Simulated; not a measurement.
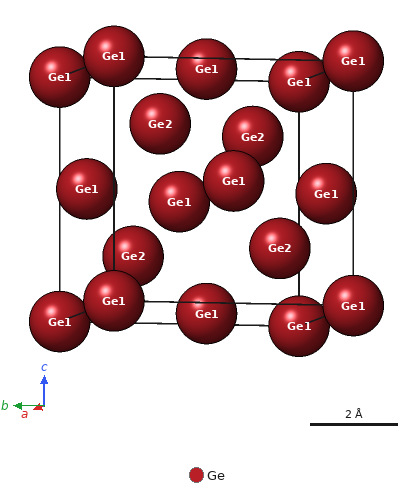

*The structure as given in the input (spheres-only view of the cell 4 times as large as that of the calculation, set on its symmetry axes, seen at an oblique angle; atoms are numbered from 1 in the order of the input).*

Single-point calculation of Ge (charge −0.2)

- system: Ge (Fd-3m, 2 atoms in the cell, total charge −0.2)
- method: DFT PBEsol, scalar-relativistic, plane waves, PAW, no spin polarisation

The structure derives from an entry of the Crystallography Open Database. Figures and captions count atoms from 1; the log counts them from 0 in places.

### Input
```yaml
crystal:
  lattice:
    - [0.0, 2.82891, 2.82891]
    - [2.82891, 0.0, 2.82891]
    - [2.82891, 2.82891, 0.0]
  atoms:
    - { symbol: Ge, position: [0.0, 0.0, 0.0] }
    - { symbol: Ge, position: [0.25, 0.25, 0.25] }
total_charge: -0.2
basis:
  ecutwfc: 420
  fft_grid_basis: typed
kpoints:
  mp_grid: { grid: [10, 10, 10] }
hamiltonian:
  xc: pbesol
scf:
  occupations: { method: gaussian, width: 0.05 }
output:
  forces: true
  stress: true
  eigenvalues: true
  bader: true
  write_density: true
  volumetric_format: npy
```

Machine: 2 threads of AMD EPYC (Zen 3), 32 GiB of memory available, shared host.

Command:
```bash
dft run input.yaml --threads 2 --pin off --max-ram 4096MiB --backend cpu --events-out ev --progress --plain --runs-dir out
```

### Log
```
Engine: dft, x86_64-unknown-linux-gnu
Pseudopotentials: kind: paw
Pseudopotential: Ge, paw, valence charge 14, recommended cutoff 420 eV (normal), Ge.paw
Functional definition: PBEsol
  exchange = pbesol_x
  correlation = pbesol_c
Crystal: 2 atoms, lattice volume = 45.278 Å³
Basis set: ecut = 420 eV, 893 PW (Γ), exchange–correlation on 54×54×54 points (8 copies of the dense FFT grid, shifted against one another)
Bands: 19, of which v1, the nominal top of the filled ones, is band 14 counted from 1 (13 counted from 0)
Symmetry: 48 space group operations
Space group: Fd-3m (ITA 227), of the structure as read, at distance tolerance 3.6e-5 Å
k-points: 47 of 1000
Non-local potential: Ge, projectors of the file, l = 0: 2, l = 1: 2, l = 2: 3, l = 3: 1
PAW form: soft (Blöchl's): semilocal exchange-correlation on the pseudo side does not see the compensation charge
PAW frozen core: Ge, regenerated for the run's functional, and the local potential with it (the file was generated under x = pbe(κ = 0.804, μ = 0.2195149727645171), c = pbe(β = 0.06672455060314922))
PAW one-centre angular grid: Ge, 590 points (default); XC on 64 Gauss nodes
Initial density: superposition of atomic densities (neutral atoms scaled as one to the charged cell's electrons: chi_scale 0, normalization atom), corrected by the library's trained network
Initial wavefunctions: pseudopotential atomic-orbital guess
Functional: x = pbesol(κ = 0.804, μ = 0.12345679012345678), c = pbesol(β = 0.046)
SCF iter   1: F=—  HF=-8505.338562 eV  |F-HF|=—  |Δ(HF+E_count)|=         —  Δρ=3.07e-2  dr2=3.05e-1  ethr=1.77e-3  ⟨swp⟩=6.0  Hψ=4244  notcnv=0
preconditioner: auto → none  [insulator: Δε(μ)=0.181 eV  Ē_g=23.190 eV  σ=0.050 eV  W_gap=0.83  n_scr=14 (ndim 8)  ℏωp=29.3 eV  f_vac=0.080  D(μ)=0.60/eV (n_scr^D=0)  ε∞_Penn≈2.6]
SCF iter   2: F=—  HF=-8505.189640 eV  |F-HF|=—  |Δ(HF+E_count)|=   1.49e-1  Δρ=6.64e-3  dr2=1.15e-2  ethr=1.08e-3  ⟨swp⟩=2.0  Hψ=2095  notcnv=0  defer=34
SCF iter   3: F=—  HF=-8505.177923 eV  |F-HF|=—  |Δ(HF+E_count)|=   1.17e-2  Δρ=3.42e-3  dr2=2.34e-3  ethr=4.07e-5  ⟨swp⟩=2.0  Hψ=1338  notcnv=0  defer=34
SCF iter   4: F=—  HF=-8505.177355 eV  |F-HF|=—  |Δ(HF+E_count)|=   5.68e-4  Δρ=4.38e-4  dr2=3.29e-5  ethr=8.30e-6  ⟨swp⟩=2.0  Hψ=1533  notcnv=0  defer=34
SCF iter   5: F=—  HF=-8505.177502 eV  |F-HF|=—  |Δ(HF+E_count)|=   1.47e-4  Δρ=3.27e-5  dr2=9.63e-7  ethr=1.17e-7  ⟨swp⟩=2.0  Hψ=1511  notcnv=0  defer=34
SCF iter   6: F=-8505.177503 eV  HF=-8505.177503 eV  |F-HF|=5.97e-8  |Δ(HF+E_count)|=   1.43e-7  Δρ=1.04e-5  dr2=6.33e-8  ethr=3.55e-10  ⟨swp⟩=9.0  Hψ=4367  notcnv=0
SCF 1 converged in 6 iterations: F = -8505.177503 eV  dr2 = 6.33e-8
  greatest PAW one-centre occupation: 0.998 electrons in one spin orbital (limit 2), on the Ge atom at site 1 (counted from 0), in its partial waves of l = 2
SCF converged after 6 iterations
Free energy (F): -8505.177503 eV
Harris-Foulkes:  -8505.177503 eV  (|F-HF|=5.97e-8)
Internal energy: -8505.176793 eV  (E = F + TS)
E sigma→0 (E₀):  -8505.177148 eV
Entropy (-TS):   -0.000710 eV (-0.355 meV/atom)
Fermi energy:    9.283092 eV
--- Per-component energies (eV) ---
  E_band       = -301.272880
  E_kinetic    = 225.594413
  E_local      = -4942.796214  (includes V_loc(G=0)·N_el)
  E_nonlocal   = 840.489317
  E_hartree    = 2166.595596
  E_xc         = -152.057498
  E_vxc        = -132.189998  (∫ρ·V_xc dr)
  E_paw        = -3957.704274  (= ΣΔE_a)
  E_vpaw       = -625.542017  (= ΣTr[D̂ρ^β])
  E_aug_tail   = 0.000703  (compensation charges beyond the density's cutoff)
  E_ewald      = -2687.134708
  E_core_change = 1.835872  (= ΣΔE_core)
  E_smearing   = -0.000710  (= −TS)
  E_closure    = -0.000000  (closes the sum)
  E_deformation_potential = -2.830767  (in the stress; not in F)
  Σ components = -8505.177503   (vs F -8505.177503, Δ=0.00e0)
--- Forces (eV/Å), atoms counted from 1 ---
  atom   1  Ge    -0.00000000    -0.00000000     0.00000000
  atom   2  Ge    -0.00000000    -0.00000000     0.00000000
  max |Σ_I F_I| component: 6.01e-17 eV/Å
--- Stress (GPa, compression-positive) ---
        0.129741      -0.000000       0.000000
        0.000000       0.129741       0.000000
        0.000000      -0.000000       0.129741
  P = ⅓ Tr σ = 0.1297 GPa (1.297 kbar)
--- Band table (eV; the first three rows and the last of 47) ---
  k-point 0: bands = ["-16.3765", "-16.3765", "-16.3765", "-16.3402", "-16.3402", "-16.1280", "-16.1280", "-16.1280", "-16.1145", "-16.1145", "-4.4148", "8.3845", "8.3889", "8.3889", "8.3889", "10.8955", "10.8955", "10.8955", "14.4810"]
  k-point 1: bands = ["-16.3823", "-16.3823", "-16.3749", "-16.3322", "-16.3322", "-16.1369", "-16.1369", "-16.1299", "-16.1068", "-16.1068", "-4.2922", "6.5098", "8.1553", "8.1553", "9.3700", "11.2067", "11.2067", "11.4692", "15.1479"]
  k-point 2: bands = ["-16.3913", "-16.3913", "-16.3705", "-16.3179", "-16.3179", "-16.1489", "-16.1489", "-16.1350", "-16.0975", "-16.0975", "-3.9310", "4.5637", "7.7106", "7.7106", "9.1670", "11.7694", "11.7694", "13.0420", "16.1509"]
  k-point 46: bands = ["-16.4233", "-16.4233", "-16.2871", "-16.2871", "-16.2305", "-16.2305", "-16.1970", "-16.1970", "-16.0619", "-16.0619", "-0.4192", "-0.4192", "4.4872", "4.4872", "11.6606", "11.6606", "14.0343", "14.0343", "19.3258"]
--- Bader charges: 2 sites ---
  site symbol  charge [e]  shift [e]
     0     Ge     -0.1000     0.0000
     1     Ge     -0.1000     0.0000
  estimated error of the sums over rays = 8.3e-5 e
```

### Key numbers

```csv
quantity,value
outcome,converged
space group (tolerance 0.01 Å),Fd-3m (227)
electrons treated,28.200
free energy,−8505.1775 eV
Fermi energy,9.283 eV
gap on the k-point mesh,none (metallic)
pressure,0.13 GPa
largest force (length of the vector),under 0.001 eV/Å
wall time,11 s (CPU time 22 s)
peak memory,0.38 GiB
```
